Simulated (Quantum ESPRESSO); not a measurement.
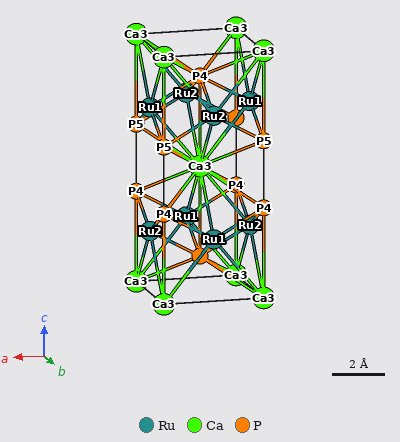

*The structure (ball-and-stick view of the cell 2 times as large as that of the calculation, set on its symmetry axes, seen at an oblique angle; atoms are numbered from 1 in the order of the input). An atom can appear more than once, as a periodic image.*

# Band-structure run, with input and output: CaRu₂P₂ (part 1 of 2)

System: CaRu₂P₂ (I4/mmm, 5 atoms in the cell).
Method: Kohn-Sham DFT of a periodic cell, r2SCAN, SG15 PBE 1.2, no spin polarisation (Quantum ESPRESSO 7.5).

The structure derives from a Materials Project entry.

### The program's output
```
This program is part of the open-source Quantum ESPRESSO suite
     for quantum simulation of materials; please cite
         "P. Giannozzi et al., J. Phys.:Condens. Matter 21 395502 (2009);
         "P. Giannozzi et al., J. Phys.:Condens. Matter 29 465901 (2017);
         "P. Giannozzi et al., J. Chem. Phys. 152 154105 (2020);
          URL
     in publications or presentations arising from this work. More details at

     IMPORTANT: XC functional enforced from input :
     Exchange-correlation= R2SCAN
                           (   0   0   0   0   0 497 498)
     Any further DFT definition will be discarded
     Please, verify this is what you really want

     K-points division:     npool     =       2
     Subspace diagonalization in iterative solution of the eigenvalue problem:
     a serial algorithm will be used

     --------------------
     sticks:   dense  smooth     PW     G-vecs:    dense   smooth      PW
     Min        1122    1122    372                21720    21720    4064
     Max        1123    1123    373                21721    21721    4065
     Sum        2245    2245    745                43441    43441    8129

     Using Slab Decomposition

     bravais-lattice index     =            0
     lattice parameter (alat)  =       8.0000  a.u.
     unit-cell volume          =     548.5031 (a.u.)^3
     number of atoms/cell      =            5
     number of atomic types    =            3
     number of electrons       =        52.00
     number of Kohn-Sham states=           36
     kinetic-energy cutoff     =      70.0000  Ry
     charge density cutoff     =     280.0000  Ry
     scf convergence threshold =      1.0E-08
     mixing beta               =       0.5000
     number of iterations used =            8  plain     mixing
     Exchange-correlation= R2SCAN
                           (   0   0   0   0   0 497 498)

     celldm(1)=   8.000000  celldm(2)=   0.000000  celldm(3)=   0.000000
     celldm(4)=   0.000000  celldm(5)=   0.000000  celldm(6)=   0.000000

     crystal axes: (cart. coord. in units of alat)
               a(1) = (  -0.477935   0.477935   1.172497 )
               a(2) = (   0.477935  -0.477935   1.172497 )
               a(3) = (   0.477935   0.477935  -1.172497 )

     reciprocal axes: (cart. coord. in units 2 pi/alat)
               b(1) = ( -0.000000  1.046168  0.426440 )
               b(2) = (  1.046168 -0.000000  0.426440 )
               b(3) = (  1.046168  1.046168  0.000000 )

     PseudoPot. # 1 for Ru read from file:
     Ru_ONCV_PBE-1.2.upf
     Pseudo is Norm-conserving, Zval = 16.0
     Generated using ONCVPSP code by D. R. Hamann
     Using radial grid of  602 points,  6 beta functions with:
                l(1) =   0
                l(2) =   0
                l(3) =   1
                l(4) =   1
                l(5) =   2
                l(6) =   2

     PseudoPot. # 2 for Ca read from file:
     Ca_ONCV_PBE-1.2.upf
     Pseudo is Norm-conserving, Zval = 10.0
     Generated using ONCVPSP code by D. R. Hamann
     Using radial grid of  602 points,  6 beta functions with:
                l(1) =   0
                l(2) =   0
                l(3) =   1
                l(4) =   1
                l(5) =   2
                l(6) =   2

     PseudoPot. # 3 for P  read from file:
     P_ONCV_PBE-1.2.upf
     Pseudo is Norm-conserving, Zval =  5.0
     Generated using ONCVPSP code by D. R. Hamann
     Using radial grid of  602 points,  4 beta functions with:
                l(1) =   0
                l(2) =   0
                l(3) =   1
                l(4) =   1

     atomic species   valence    mass     pseudopotential
     Ru               16.00   101.07000     Ru( 1.00)
     Ca               10.00    40.07800     Ca( 1.00)
     P                 5.00    30.97380     P ( 1.00)

     No symmetry found

   Cartesian axes

     site n.     atom                  positions (alat units)
         1        Ru     tau(   1) = (   0.4779348   0.0000000   0.5862486  )
         2        Ru     tau(   2) = (   0.0000000   0.4779348   0.5862486  )
         3        Ca     tau(   3) = (   0.0000000   0.0000000   0.0000000  )
         4        P      tau(   4) = (  -0.0000000  -0.0000000   0.8542548  )
         5        P      tau(   5) = (   0.0000000   0.0000000   1.4907397  )

     number of k points=    36  Fermi-Dirac smearing, width (Ry)=  0.0037
                       cart. coord. in units 2pi/alat
        k(    1) = (   0.0000000   0.0000000   0.0000000), wk =   0.0312500
        k(    2) = (   0.2615419   0.2615419   0.0000000), wk =   0.0625000
        k(    3) = (  -0.5230839  -0.5230839   0.0000000), wk =   0.0312500
        k(    4) = (   0.2615419  -0.0000000   0.1066101), wk =   0.0625000
        k(    5) = (   0.5230839   0.2615419   0.1066101), wk =   0.0625000
        k(    6) = (  -0.2615419  -0.5230839   0.1066101), wk =   0.0625000
        k(    7) = (   0.0000000  -0.2615419   0.1066101), wk =   0.0625000
        k(    8) = (  -0.5230839   0.0000000  -0.2132201), wk =   0.0312500
        k(    9) = (  -0.2615419   0.2615419  -0.2132201), wk =   0.0625000
        k(   10) = (  -1.0461678  -0.5230839  -0.2132201), wk =   0.0312500
        k(   11) = (  -0.0000000   0.2615419   0.1066101), wk =   0.0625000
        k(   12) = (   0.2615419   0.5230839   0.1066101), wk =   0.0625000
        k(   13) = (  -0.5230839  -0.2615419   0.1066101), wk =   0.0625000
        k(   14) = (  -0.2615419   0.0000000   0.1066101), wk =   0.0625000
        k(   15) = (   0.2615419   0.2615419   0.2132201), wk =   0.0625000
        k(   16) = (   0.5230839   0.5230839   0.2132201), wk =   0.0625000
        k(   17) = (  -0.2615419  -0.2615419   0.2132201), wk =   0.0625000
        k(   18) = (   0.0000000   0.0000000   0.2132201), wk =   0.0625000
        k(   19) = (  -0.5230839   0.2615419  -0.1066101), wk =   0.0625000
        k(   20) = (  -0.2615419   0.5230839  -0.1066101), wk =   0.0625000
        k(   21) = (  -1.0461678  -0.2615419  -0.1066101), wk =   0.0625000
        k(   22) = (  -0.7846258   0.0000000  -0.1066101), wk =   0.0625000
        k(   23) = (  -0.2615419   0.2615419   0.0000000), wk =   0.0625000
        k(   24) = (   0.0000000   0.5230839   0.0000000), wk =   0.0625000
        k(   25) = (  -0.7846258  -0.2615419   0.0000000), wk =   0.0625000
        k(   26) = (  -0.5230839   0.0000000   0.0000000), wk =   0.0625000
        k(   27) = (   0.0000000  -0.5230839  -0.2132201), wk =   0.0312500
        k(   28) = (   0.2615419  -0.2615419  -0.2132201), wk =   0.0625000
        k(   29) = (  -0.5230839  -1.0461678  -0.2132201), wk =   0.0312500
        k(   30) = (   0.2615419  -0.5230839  -0.1066101), wk =   0.0625000
        k(   31) = (   0.5230839  -0.2615419  -0.1066101), wk =   0.0625000
        k(   32) = (  -0.2615419  -1.0461678  -0.1066101), wk =   0.0625000
        k(   33) = (   0.0000000  -0.7846258  -0.1066101), wk =   0.0625000
        k(   34) = (  -0.5230839  -0.5230839  -0.4264402), wk =   0.0312500
        k(   35) = (  -0.2615419  -0.2615419  -0.4264402), wk =   0.0625000
        k(   36) = (  -1.0461678  -1.0461678  -0.4264402), wk =   0.0312500

     Dense  grid:    43441 G-vectors     FFT dimensions: (  60,  60,  60)

     WARNING: libxc functional with ID  497 depends
      on external parameters: check the user_guide of
      QE if you need to modify them or to check their
      default values.

     WARNING: libxc functional with ID  498 depends
      on external parameters: check the user_guide of
      QE if you need to modify them or to check their
      default values.

     Initial potential from superposition of free atoms

     starting charge      51.6290, renormalised to      52.0000
     Starting wfcs are random

     Self-consistent Calculation

     iteration #  1     ecut=    70.00 Ry     beta= 0.50
     Davidson diagonalization with overlap
     ethr =  1.00E-02,  avg # of iterations = 10.7

     total energy              =    -477.68101585 Ry
     estimated scf accuracy    <      20.35271604 Ry

     iteration #  2     ecut=    70.00 Ry     beta= 0.50
     Davidson diagonalization with overlap
     ethr =  1.00E-02,  avg # of iterations =  1.0

     total energy              =    -477.72370617 Ry
     estimated scf accuracy    <       5.99229014 Ry

     iteration #  3     ecut=    70.00 Ry     beta= 0.50
     Davidson diagonalization with overlap
     ethr =  1.00E-02,  avg # of iterations =  1.0

     total energy              =    -477.62638781 Ry
     estimated scf accuracy    <       3.53111835 Ry

     iteration #  4     ecut=    70.00 Ry     beta= 0.50
     Davidson diagonalization with overlap
     ethr =  6.79E-03,  avg # of iterations =  1.0

     total energy              =    -477.82295823 Ry
     estimated scf accuracy    <       0.08352630 Ry

     iteration #  5     ecut=    70.00 Ry     beta= 0.50
     Davidson diagonalization with overlap
     ethr =  1.61E-04,  avg # of iterations =  5.8

     total energy              =    -477.83462884 Ry
     estimated scf accuracy    <       0.00689999 Ry

     iteration #  6     ecut=    70.00 Ry     beta= 0.50
     Davidson diagonalization with overlap
     ethr =  1.33E-05,  avg # of iterations =  4.1

     total energy              =    -477.83491147 Ry
     estimated scf accuracy    <       0.00218242 Ry

     iteration #  7     ecut=    70.00 Ry     beta= 0.50
     Davidson diagonalization with overlap
     ethr =  4.20E-06,  avg # of iterations =  1.6

     total energy              =    -477.83491548 Ry
     estimated scf accuracy    <       0.00078599 Ry

     iteration #  8     ecut=    70.00 Ry     beta= 0.50
     Davidson diagonalization with overlap
     ethr =  1.51E-06,  avg # of iterations =  1.4

     total energy              =    -477.83496573 Ry
     estimated scf accuracy    <       0.00002444 Ry

     iteration #  9     ecut=    70.00 Ry     beta= 0.50
     Davidson diagonalization with overlap
     ethr =  4.70E-08,  avg # of iterations =  2.3

     total energy              =    -477.83496680 Ry
     estimated scf accuracy    <       0.00002164 Ry

     iteration # 10     ecut=    70.00 Ry     beta= 0.50
     Davidson diagonalization with overlap
     ethr =  4.16E-08,  avg # of iterations =  1.0

     total energy              =    -477.83496708 Ry
     estimated scf accuracy    <       0.00000317 Ry

     iteration # 11     ecut=    70.00 Ry     beta= 0.50
     Davidson diagonalization with overlap
     ethr =  6.11E-09,  avg # of iterations =  1.1

     total energy              =    -477.83496712 Ry
     estimated scf accuracy    <       0.00000048 Ry

     iteration # 12     ecut=    70.00 Ry     beta= 0.50
     Davidson diagonalization with overlap
     ethr =  9.26E-10,  avg # of iterations =  2.1

     total energy              =    -477.83496717 Ry
     estimated scf accuracy    <       0.00000001 Ry

     iteration # 13     ecut=    70.00 Ry     beta= 0.50
     Davidson diagonalization with overlap
     ethr =  2.01E-11,  avg # of iterations =  4.0

     End of self-consistent calculation

          k = 0.0000 0.0000 0.0000 (  5401 PWs)   bands (ev):

   -60.6251 -60.5643 -29.8270 -29.8270 -29.5185 -29.5185 -29.4519 -29.3703
   -28.1402  -8.1564  -8.1564  -8.1310   0.9615   3.1575   7.4504   8.9658
     8.9658   9.9416  10.1955  11.0865  11.0865  13.3931  13.5087  14.0570
    14.4183  14.4183  15.9183  16.0292  17.3235  17.3235  17.9669  19.1574
    19.5478  20.7596  20.7596  20.9113

          k = 0.2615 0.2615 0.0000 (  5388 PWs)   bands (ev):

   -60.6097 -60.5793 -29.8533 -29.7015 -29.6573 -29.5014 -29.4304 -29.3897
   -28.1363  -8.1916  -8.1823  -8.1250   1.6767   3.4083   7.7564   8.8187
     9.4910   9.5127  10.0347  10.8134  11.8246  12.7731  12.8689  12.9966
    13.4564  13.4683  14.8106  16.0900  16.3827  18.4006  18.9819  19.5403
    19.6057  19.8346  20.0716  20.6232

          k =-0.5231-0.5231 0.0000 (  5434 PWs)   bands (ev):

   -60.5943 -60.5943 -29.8804 -29.8794 -29.4840 -29.4840 -29.4092 -29.4089
   -28.1326  -8.2143  -8.2083  -8.1196   2.2899   3.6326   7.7774   7.9965
     9.8748  10.1828  10.4024  11.1750  11.4488  11.6090  11.9856  13.2302
    13.5903  13.6394  13.9307  15.3514  16.0964  16.3627  19.7992  19.8809
    20.2257  20.4964  20.8959  21.0721

          k = 0.2615-0.0000 0.1066 (  5432 PWs)   bands (ev):

   -60.6161 -60.5731 -29.7876 -29.7825 -29.5699 -29.5644 -29.4399 -29.3818
   -28.1375  -8.1938  -8.1518  -8.1296   1.4251   3.1708   7.9286   8.7386
     9.0154   9.9974  10.5606  10.6109  10.9217  12.8547  13.1730  13.4199
    13.5642  14.0325  15.6449  16.1656  17.0184  18.0542  18.9050  19.4910
    19.7605  20.0237  20.3052  20.4507

          k = 0.5231 0.2615 0.1066 (  5432 PWs)   bands (ev):

   -60.5944 -60.5944 -29.8210 -29.8203 -29.5407 -29.5406 -29.4102 -29.4095
   -28.1338  -8.2207  -8.1794  -8.1238   2.1535   3.3428   8.0496   8.4479
     9.4268   9.8762  10.1988  11.0921  11.5044  11.7944  12.3032  12.8413
    12.9737  14.1305  14.7681  16.1925  16.3450  16.9954  19.2803  19.6908
    19.9173  20.1726  20.2665  21.1366

          k =-0.2615-0.5231 0.1066 (  5432 PWs)   bands (ev):

   -60.5944 -60.5944 -29.8210 -29.8203 -29.5407 -29.5406 -29.4102 -29.4095
   -28.1338  -8.2207  -8.1794  -8.1238   2.1535   3.3428   8.0496   8.4479
     9.4268   9.8762  10.1988  11.0921  11.5044  11.7944  12.3032  12.8413
    12.9737  14.1305  14.7681  16.1925  16.3450  16.9954  19.2803  19.6908
    19.9173  20.1726  20.2665  21.1366

          k = 0.0000-0.2615 0.1066 (  5432 PWs)   bands (ev):

   -60.6161 -60.5731 -29.7876 -29.7825 -29.5699 -29.5644 -29.4399 -29.3818
   -28.1375  -8.1938  -8.1518  -8.1296   1.4251   3.1708   7.9286   8.7386
     9.0154   9.9974  10.5606  10.6109  10.9217  12.8547  13.1730  13.4199
    13.5642  14.0325  15.6449  16.1656  17.0184  18.0542  18.9050  19.4910
    19.7605  20.0237  20.3052  20.4507

          k =-0.5231 0.0000-0.2132 (  5438 PWs)   bands (ev):

   -60.5945 -60.5945 -29.6849 -29.6844 -29.6741 -29.6741 -29.4112 -29.4101
   -28.1349  -8.2301  -8.1473  -8.1278   2.0229   3.0772   8.5365   8.7105
     9.3824   9.7084   9.8481  10.6406  11.9039  12.0446  12.1519  12.1636
    13.1080  14.0139  15.8258  16.9712  17.0558  17.9246  18.8061  19.0461
    19.5695  19.7849  19.8805  21.0716

          k =-0.2615 0.2615-0.2132 (  5427 PWs)   bands (ev):

   -60.6097 -60.5793 -29.8536 -29.7012 -29.6573 -29.5014 -29.4316 -29.3896
   -28.1350  -8.1892  -8.1833  -8.1286   1.8635   3.1292   8.0735   8.7274
     9.2058   9.7760  10.0255  10.8291  11.4024  12.4784  12.4989  12.9701
    13.4795  14.2980  15.6074  16.3608  16.5762  17.1937  19.3462  19.3474
    19.4417  19.9273  20.4149  20.8130

          k =-1.0462-0.5231-0.2132 (  5438 PWs)   bands (ev):

   -60.5945 -60.5945 -29.6849 -29.6844 -29.6741 -29.6741 -29.4112 -29.4101
   -28.1349  -8.2301  -8.1473  -8.1278   2.0229   3.0772   8.5365   8.7105
     9.3824   9.7084   9.8481  10.6406  11.9039  12.0446  12.1519  12.1636
    13.1080  14.0139  15.8258  16.9712  17.0558  17.9246  18.8061  19.0461
    19.5695  19.7849  19.8805  21.0716

          k =-0.0000 0.2615 0.1066 (  5432 PWs)   bands (ev):

   -60.6161 -60.5731 -29.7876 -29.7825 -29.5699 -29.5644 -29.4399 -29.3818
   -28.1375  -8.1938  -8.1518  -8.1296   1.4251   3.1708   7.9286   8.7386
     9.0154   9.9974  10.5606  10.6109  10.9217  12.8547  13.1730  13.4199
    13.5642  14.0325  15.6449  16.1656  17.0184  18.0542  18.9050  19.4910
    19.7605  20.0237  20.3052  20.4507

          k = 0.2615 0.5231 0.1066 (  5432 PWs)   bands (ev):

   -60.5944 -60.5944 -29.8210 -29.8203 -29.5407 -29.5406 -29.4102 -29.4095
   -28.1338  -8.2207  -8.1794  -8.1238   2.1535   3.3428   8.0496   8.4479
     9.4268   9.8762  10.1988  11.0921  11.5044  11.7944  12.3032  12.8413
    12.9737  14.1305  14.7681  16.1925  16.3450  16.9954  19.2803  19.6908
    19.9173  20.1726  20.2666  21.1366

          k =-0.5231-0.2615 0.1066 (  5432 PWs)   bands (ev):

   -60.5944 -60.5944 -29.8210 -29.8203 -29.5407 -29.5406 -29.4102 -29.4095
   -28.1338  -8.2207  -8.1794  -8.1238   2.1535   3.3428   8.0496   8.4479
     9.4268   9.8762  10.1988  11.0921  11.5044  11.7944  12.3032  12.8413
    12.9737  14.1305  14.7681  16.1925  16.3450  16.9954  19.2803  19.6908
    19.9173  20.1726  20.2665  21.1366

          k =-0.2615 0.0000 0.1066 (  5432 PWs)   bands (ev):

   -60.6161 -60.5731 -29.7876 -29.7825 -29.5699 -29.5644 -29.4399 -29.3818
   -28.1375  -8.1938  -8.1518  -8.1296   1.4251   3.1708   7.9286   8.7386
     9.0154   9.9974  10.5606  10.6109  10.9217  12.8547  13.1730  13.4199
    13.5642  14.0325  15.6449  16.1656  17.0184  18.0542  18.9050  19.4910
    19.7605  20.0237  20.3052  20.4507

          k = 0.2615 0.2615 0.2132 (  5427 PWs)   bands (ev):

   -60.6097 -60.5793 -29.8536 -29.7012 -29.6573 -29.5014 -29.4316 -29.3896
   -28.1350  -8.1892  -8.1833  -8.1286   1.8635   3.1292   8.0735   8.7274
     9.2058   9.7760  10.0255  10.8291  11.4024  12.4784  12.4989  12.9701
    13.4795  14.2980  15.6074  16.3608  16.5762  17.1937  19.3462  19.3474
    19.4417  19.9273  20.4149  20.8130
```

Run time: the r2SCAN band structure behind this (5 atoms in its input) took 4.9 min on 4 MPI ranks of Intel Xeon 6975P-C (Granite Rapids). The host was shared with other jobs.
